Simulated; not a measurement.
# Ru3W: random packings, part 3 of 4

The task, for Ru3W: see where random packings of this composition relax to.

DFT PBEsol, scalar-relativistic, plane waves, PAW. Earlier steps stand in the parts before.

### 4 Cell: atoms packed at random at 1.00 times the crystal's volume

9 Ru, 3 W were thrown into a skewed cell at random, at 1.00 times a reference volume of the solid, and pushed apart as soft spheres.

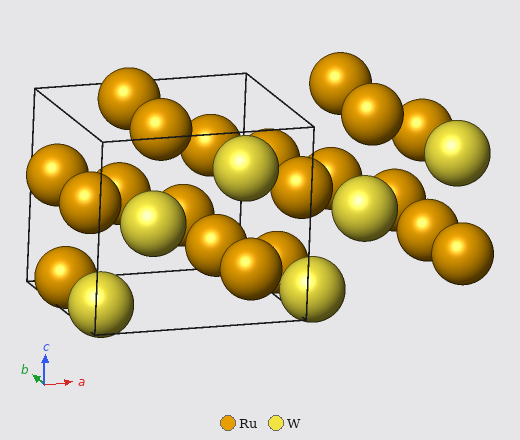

The cell before any run, seen slightly off an axis (ruthenium amber, tungsten yellow). 2×1×1 cells are drawn; atoms on the faces stand again on the opposite ones.

### 5 Relaxing on a coarse mesh

A cheap relaxation: coarse mesh, no symmetry, loose thresholds.

input.yaml reads:

```yaml
crystal:
  lattice:
    - [5.782867, 0.297077, -0.127138]
    - [0.297077, 5.588396, -0.333614]
    - [-0.127138, -0.333614, 5.187811]
  atoms:
    - { symbol: Ru, position: [0.3946239313, 0.8350954939, 0.9617314741] }
    - { symbol: Ru, position: [0.7252007052, 0.4986380734, 0.2694660371] }
    - { symbol: Ru, position: [0.0373681749, 0.7387511857, 0.6213594826] }
    - { symbol: Ru, position: [0.7278499493, 0.9985393028, 0.2861206813] }
    - { symbol: Ru, position: [0.0324583958, 0.2408110884, 0.6169647989] }
    - { symbol: Ru, position: [0.3860346315, 0.3375927904, 0.9419644389] }
    - { symbol: Ru, position: [0.0643603132, 0.6418309436, 0.1157922753] }
    - { symbol: Ru, position: [0.7021949363, 0.5684790358, 0.7707130132] }
    - { symbol: Ru, position: [0.3797687044, 0.8719507044, 0.4609948679] }
    - { symbol: W, position: [0.3787138229, 0.3706911277, 0.4450331963] }
    - { symbol: W, position: [0.706806543, 0.0686837245, 0.7897335731] }
    - { symbol: W, position: [0.0687831144, 0.1388642962, 0.1148111359] }
  symmetry: { detect: false }
basis:
  ecutwfc: 420
kpoints:
  mp_grid: { grid: [2, 3, 3], shift: [0.5, 0.0, 0.0] }
hamiltonian:
  xc: pbesol
scf:
  occupations: { method: gaussian, width: 0.1 }
  lower_state_search: "off"
output:
  forces: true
  stress: true
  eigenvalues: true
relax:
  adjacent_minimum: "off"
  f_tol: 0.04
  max_steps: 70
  cell: { stress_tol: 0.3 }
```

On the command line:

```console
$ dft run input.yaml --threads 2 --pin off --max-ram 5120MiB --backend cpu --events-out ev --progress --plain --runs-dir out
```

Log, shortened:

```text
Warning: RAYON_NUM_THREADS=2 ignored (pool sized by the plan → 2); use --threads N
[...]
Pseudopotentials: kind: paw
Pseudopotential: Ru, paw, valence charge 16, recommended cutoff 420 eV (normal), Ru.paw
Pseudopotential: W, paw, valence charge 14, recommended cutoff 420 eV (normal), W.paw
Functional definition: PBEsol
[...]
Crystal: 12 atoms, lattice volume = 166.488 Å³
[...]
relax step  12: F+E_penalty+E_count = -83117.21566680 eV  Δ(F+E_penalty+E_count) = -1.088e-3 eV  max|allowed force component| = 1.242e-2 eV/Å  Δτ_max = 0.0020 Å  P = -0.028 GPa  Ω = 167.977 Å³  energy of the carried Pulay correction = -8.022e-5 eV  (6 SCF iters, dr2 threshold 1.20e-6 eV, accepted)
[...]
SCF iter   7: F=-83117.215758 eV  HF=-83117.215758 eV  |F-HF|=0.00e0  |Δ(HF+E_count)|=    0.00e0  Δρ=8.84e-10  dr2=1.08e-15  ethr=1.00e-12  ⟨swp⟩=1.0  Hψ=2052  notcnv=0
[...]
```

### 6 The log goes on: atoms packed at random at 1.00 times the crystal's volume

The log, continued:

```text
relax step  13: F+E_penalty+E_count = -83117.21575763 eV  Δ(F+E_penalty+E_count) = -9.083e-5 eV  max|allowed force component| = 1.242e-2 eV/Å  Δτ_max = 0.0000 Å  P = -0.030 GPa  Ω = 167.977 Å³  stress off target by 9.28e-2 GPa  SCF on the basis re-selected at this cell (its energy is not comparable with the rows above)  (7 SCF iters)
basis re-selected at this cell: Δ(F+E_penalty+E_count) = -9.083e-5 eV, ΔP = -0.002 GPa vs the last step (what re-selecting the basis moved, of the pressure what is left beyond the Pulay correction that the steps carried, after the strain that the cell walked since its last selection, with what the two solves' SCF thresholds leave and, on support functions, any second-order correction that the steps lacked; it is no measure of the basis error at this ecutwfc). This SCF's stress stands 9.28e-2 GPa from its target on what of the cell is left free (relax.cell.stress_tol is 3.00e-1 GPa) and its largest allowed force component is 1.24e-2 eV/Å (relax.f_tol is 4.00e-2 eV/Å): within both
SCF converged after 7 iterations
Free energy (F): -83117.215758 eV
Harris-Foulkes:  -83117.215758 eV  (|F-HF|=0.00e0)
Internal energy: -83117.156630 eV  (E = F + TS)
E sigma→0 (E₀):  -83117.186194 eV
Entropy (-TS):   -0.059128 eV (-4.927 meV/atom)
Fermi energy:    23.219889 eV
--- Per-component energies (eV) ---
  E_band       = -703.257432
  E_kinetic    = 5982.863167
  E_local      = -13264.811063  (includes V_loc(G=0)·N_el)
  E_nonlocal   = 3112.628648
  E_hartree    = 4358.091125
  E_xc         = -2503.586004
  E_vxc        = -2867.605467  (∫ρ·V_xc dr)
  E_paw        = -55902.942612  (= ΣΔE_a)
  E_vpaw       = -2382.512930  (= ΣTr[D̂ρ^β])
  E_aug_tail   = -0.002037  (compensation charges beyond the density's cutoff)
  E_ewald      = -24902.342894
  E_core_change = 2.945040  (= ΣΔE_core)
  E_smearing   = -0.059128  (= −TS)
  E_closure    = 0.000000  (closes the sum)
  Σ components = -83117.215758   (vs F -83117.215758, Δ=0.00e0)
--- Forces (eV/Å), atoms counted from 1 ---
  atom   1  Ru    -0.00596860     0.00232838     0.00075893
  atom   2  Ru     0.00421688    -0.00130276    -0.00043337
  atom   3  Ru     0.00043244    -0.00056622    -0.00175602
  atom   4  Ru    -0.00184055     0.00120125    -0.00440207
  atom   5  Ru    -0.00022677     0.00109147     0.00098565
  atom   6  Ru     0.00183233    -0.00165606     0.00125991
  atom   7  Ru     0.00231702     0.00026451    -0.00063096
  atom   8  Ru    -0.00077602    -0.00607520     0.00235288
  atom   9  Ru     0.00416542     0.00225043     0.00014506
  atom  10  W     -0.00260345    -0.00492738    -0.01241640
  atom  11  W     -0.00520901     0.00400723     0.00816230
  atom  12  W      0.00366030     0.00338435     0.00597409
  max |Σ_I F_I| component: 5.30e-9 eV/Å
--- Stress (GPa, compression-positive) ---
        0.005543       0.008334      -0.033546
        0.008334      -0.089876       0.010325
       -0.033546       0.010325      -0.004427
  P = ⅓ Tr σ = -0.0296 GPa (-0.296 kbar)
--- Band table (eV; the first three rows and the last of 9) ---
  k-point 0: bands = ["-50.7147", "-50.6858", "-50.6307", "-49.5453", "-49.4921", "-49.4544", "-49.4066", "-49.3953", "-49.3875", "-49.3863", "-49.3709", "-49.3430", "-19.9861", "-19.9466", "-19.8868", "-19.8319", "-19.7755", "-19.7402", "-19.7293", "-19.6265", "-19.5902", "-19.5329", "-19.5062", "-19.4712", "-19.4468", "-19.4087", "-19.3859", "-19.3539", "-19.3106", "-19.2916", "-19.2806", "-19.2504", "-19.2290", "-19.2119", "-19.2029", "-19.1687", "-19.1441", "-19.1389", "-19.1263", "-15.1997", "-15.0827", "-14.9575", "-14.9315", "-14.9300", "-14.8784", "-14.8713", "-14.7676", "-14.5731", "15.1730", "17.0604", "17.1012", "17.1559", "17.3208", "17.3909", "17.4313", "17.5168", "17.6257", "17.6690", "17.7856", "17.7937", "18.4601", "18.9478", "19.0332", "19.1578", "19.8426", "19.8991", "19.9969", "20.0729", "20.1838", "20.2223", "20.5200", "20.6088", "20.6341", "20.7117", "20.7501", "20.8751", "20.9537", "21.0173", "21.1281", "21.2513", "21.4619", "22.0489", "22.2139", "22.4054", "22.6572", "22.7529", "22.8146", "22.8667", "22.8984", "22.9232", "22.9945", "23.4326", "23.6214", "23.6728", "23.8437", "23.9841", "24.4233", "24.6195", "24.6619", "24.9444", "24.9647", "25.3189", "25.5419", "25.6537", "25.7755", "25.8528", "25.9055", "25.9549", "26.1914", "26.2590", "26.6866", "27.2486"]
  k-point 1: bands = ["-50.7093", "-50.6910", "-50.6293", "-49.5236", "-49.5076", "-49.4517", "-49.4189", "-49.3976", "-49.3917", "-49.3782", "-49.3683", "-49.3461", "-19.9411", "-19.9139", "-19.8398", "-19.8161", "-19.7715", "-19.7046", "-19.6560", "-19.6109", "-19.5416", "-19.5200", "-19.5144", "-19.4768", "-19.4236", "-19.4113", "-19.3932", "-19.3542", "-19.3416", "-19.3270", "-19.3081", "-19.2985", "-19.2749", "-19.2331", "-19.2155", "-19.1916", "-19.1679", "-19.1581", "-19.1387", "-15.2296", "-15.0642", "-14.9910", "-14.9426", "-14.9296", "-14.8920", "-14.8722", "-14.7582", "-14.5940", "16.1348", "17.0592", "17.4644", "17.5194", "17.7100", "17.8070", "17.8168", "17.9275", "18.0823", "18.1095", "18.1442", "18.1917", "18.5293", "18.6881", "18.7789", "19.1932", "19.3288", "19.7074", "19.7396", "19.8615", "19.9362", "20.1017", "20.2487", "20.3271", "20.4605", "20.6591", "21.0102", "21.2466", "21.3239", "21.3783", "21.3926", "21.4531", "21.5677", "21.6317", "21.6777", "21.7473", "21.8955", "21.9786", "22.0729", "22.2493", "22.5678", "22.6205", "22.8368", "23.0409", "23.0695", "23.2739", "23.6727", "23.6946", "23.8056", "24.1227", "24.4129", "24.4990", "24.6927", "24.9801", "25.0485", "25.2423", "25.4808", "25.6334", "25.9268", "26.1828", "26.4920", "26.8455", "27.3259", "27.4126"]
  k-point 2: bands = ["-50.7159", "-50.6820", "-50.6318", "-49.5393", "-49.4762", "-49.4670", "-49.4150", "-49.4044", "-49.3894", "-49.3769", "-49.3651", "-49.3504", "-19.9311", "-19.8632", "-19.8202", "-19.7573", "-19.7408", "-19.7121", "-19.7073", "-19.6654", "-19.6194", "-19.5469", "-19.5204", "-19.4966", "-19.4669", "-19.4251", "-19.3825", "-19.3503", "-19.3374", "-19.3030", "-19.2783", "-19.2740", "-19.2615", "-19.2522", "-19.2281", "-19.2102", "-19.1549", "-19.1287", "-19.1105", "-15.1989", "-15.1236", "-14.9900", "-14.9371", "-14.9121", "-14.8967", "-14.8775", "-14.7784", "-14.5577", "15.6702", "17.1549", "17.3284", "17.4882", "17.7046", "17.7597", "17.8679", "17.9950", "18.1055", "18.1250", "18.4230", "18.4375", "18.5206", "18.6841", "18.7833", "19.1781", "19.2727", "19.3256", "19.5551", "19.8635", "20.0504", "20.3974", "20.4697", "20.7110", "20.8967", "20.9317", "20.9792", "21.0995", "21.1623", "21.2023", "21.2606", "21.3030", "21.4740", "21.5113", "21.6390", "21.9123", "21.9702", "22.1068", "22.3033", "22.3601", "22.5170", "22.8274", "23.0143", "23.0276", "23.1966", "23.3822", "23.4619", "23.6627", "23.8125", "24.3122", "24.4953", "24.5364", "24.7663", "25.0279", "25.0933", "25.1537", "25.3304", "25.4527", "25.5494", "25.8866", "25.9510", "26.4072", "26.5771", "27.2816"]
  k-point 8: bands = ["-50.7139", "-50.6825", "-50.6317", "-49.5277", "-49.4728", "-49.4672", "-49.4281", "-49.4092", "-49.3924", "-49.3793", "-49.3590", "-49.3502", "-19.8596", "-19.8291", "-19.7583", "-19.7251", "-19.7003", "-19.6853", "-19.6532", "-19.6381", "-19.6020", "-19.5803", "-19.5402", "-19.5105", "-19.4801", "-19.4400", "-19.3759", "-19.3719", "-19.3400", "-19.3353", "-19.3185", "-19.2885", "-19.2805", "-19.2758", "-19.2364", "-19.2089", "-19.1855", "-19.1610", "-19.1346", "-15.2234", "-15.1281", "-14.9940", "-14.9363", "-14.9188", "-14.9062", "-14.8913", "-14.7958", "-14.5591", "16.5079", "17.6242", "17.8432", "17.9759", "18.0314", "18.1028", "18.1969", "18.4152", "18.4468", "18.6255", "18.6695", "18.7123", "18.7638", "18.9187", "19.1056", "19.2419", "19.4960", "19.5876", "19.6201", "19.6830", "19.8366", "19.8842", "20.0488", "20.1144", "20.4302", "20.4639", "20.5650", "20.6426", "20.6670", "21.0044", "21.0486", "21.2145", "21.3220", "21.5482", "21.6449", "21.7261", "21.7729", "21.8895", "22.0976", "22.3279", "22.3627", "22.5433", "22.6497", "22.8147", "22.8727", "23.1209", "23.2150", "23.4779", "23.7899", "23.9483", "23.9897", "23.9965", "24.3967", "24.4776", "24.7483", "24.8859", "24.9804", "25.4066", "25.6050", "25.6582", "25.8481", "25.9744", "26.1615", "26.7827"]
--- Relaxed structure (11 steps of the walk, 10 accepted, 2 SCFs on fresh bases) ---
  F+E_penalty+E_count = -83117.21575763 eV   max|allowed force component| = 1.242e-2 eV/Å   (the final SCF, on the basis selected at the relaxed cell)
  cell:  # Å, volume = 167.9768 Å³
    - [5.966895347578739, 0.6159794225291897, -0.6426058281770266]
    - [0.663781309938911, 5.3762351510525725, 0.05008912798071752]
    - [-0.6283649823207617, 0.06469849958425289, 5.374517451837237]
  atoms:
    - { symbol: Ru, position: [0.38029617976131835, 0.8605459710628429, 0.9454587394146247] }
    - { symbol: Ru, position: [0.720428975881763, 0.5243433296813043, 0.2869770417352419] }
    - { symbol: Ru, position: [0.050335158465381696, 0.6925250260265671, 0.6162713790307114] }
    - { symbol: Ru, position: [0.7140354268525102, 1.0225494348582167, 0.28088489072344824] }
    - { symbol: Ru, position: [0.05034820865157757, 0.19245679609306282, 0.6161487644050653] }
    - { symbol: Ru, position: [0.38666089796270686, 0.36248022298811206, 0.9516645349151738] }
    - { symbol: Ru, position: [0.05034366630889953, 0.692494391904689, 0.11630558081046166] }
    - { symbol: Ru, position: [0.7161628543407416, 0.519604261251931, 0.7831434450713489] }
    - { symbol: Ru, position: [0.38447022322065244, 0.8654820660571562, 0.4491877880142192] }
    - { symbol: W, position: [0.38147853506750495, 0.3706065867234821, 0.45071297330240423] }
    - { symbol: W, position: [0.7192956102862649, 0.014319582098198825, 0.7818637438917811] }
    - { symbol: W, position: [0.05030748540068, 0.19252009805443676, 0.11606609328552164] }
```

Run time: 2.6 min. Hardware: 2 threads of Arm Neoverse V2, shared host; peak memory 0.65 GiB.

Relaxation path:

```csv
step,energy from step 1 (eV/cell),largest force component (eV/Å),pressure (GPa),volume (Å³)
1,0.0000,1.3560,18.32,166.49
2,-2.3757,0.9459,0.18,172.92
3,-4.0476,0.7129,0.54,170.41
4,-5.0163,0.7871,-0.15,169.36
5,-5.3061,1.2072,1.89,167.94
6x,-5.1141,0.9454,-1.50,169.70
7,-5.6515,0.5131,-0.80,168.71
8,-5.9010,0.3144,-0.14,167.92
9,-5.9579,0.0682,-0.05,167.76
10,-5.9598,0.0128,0.05,167.72
11,-5.9896,0.0126,0.49,167.72
12,-5.9907,0.0124,-0.03,167.98
13,-5.9908,0.0124,-0.03,167.98
```

Step 1 is the start. Steps 11, 13 repeat the geometry before on a plane-wave basis chosen anew for that cell, so the energy can jump there without any move; the table keeps such jumps. 1 step was tried and not accepted (marked x).

| input's cell | before | after | change |
| --- | --- | --- | --- |
| a (Å) | 5.792 | 6.033 | +4.2 % |
| b (Å) | 5.606 | 5.417 | -3.4 % |
| c (Å) | 5.200 | 5.412 | +4.1 % |
| α (°) | 97.16 | 89.61 | -7.55° |
| β (°) | 92.84 | 102.67 | +9.83° |
| γ (°) | 83.95 | 77.20 | -6.75° |
| volume (Å³/atom) | 13.87 | 14.00 | +0.9 % |

The largest move, 0.29 Å, apart from the change of the cell, is shared by several atoms, W11 among them.

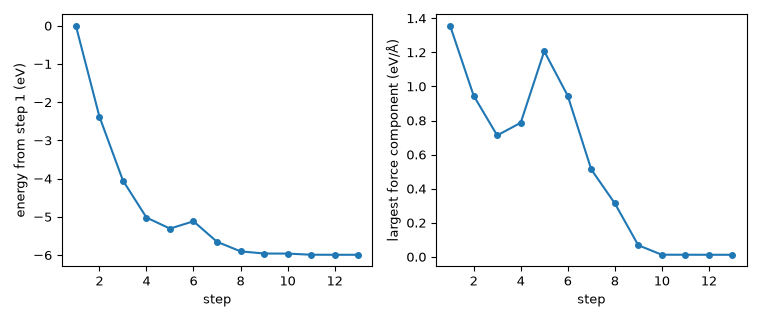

Energy and largest force along the relaxation.

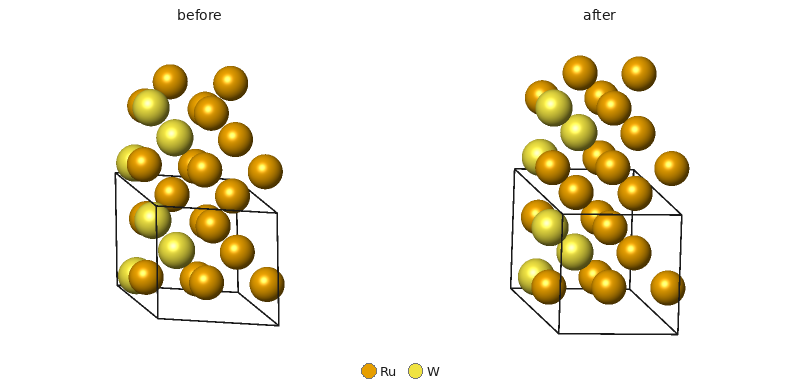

Before and after, at one scale, seen slightly off an axis. 1×1×2 cells are drawn; atoms on the faces stand again on the opposite ones.

(Continued in part 4 of 4.)
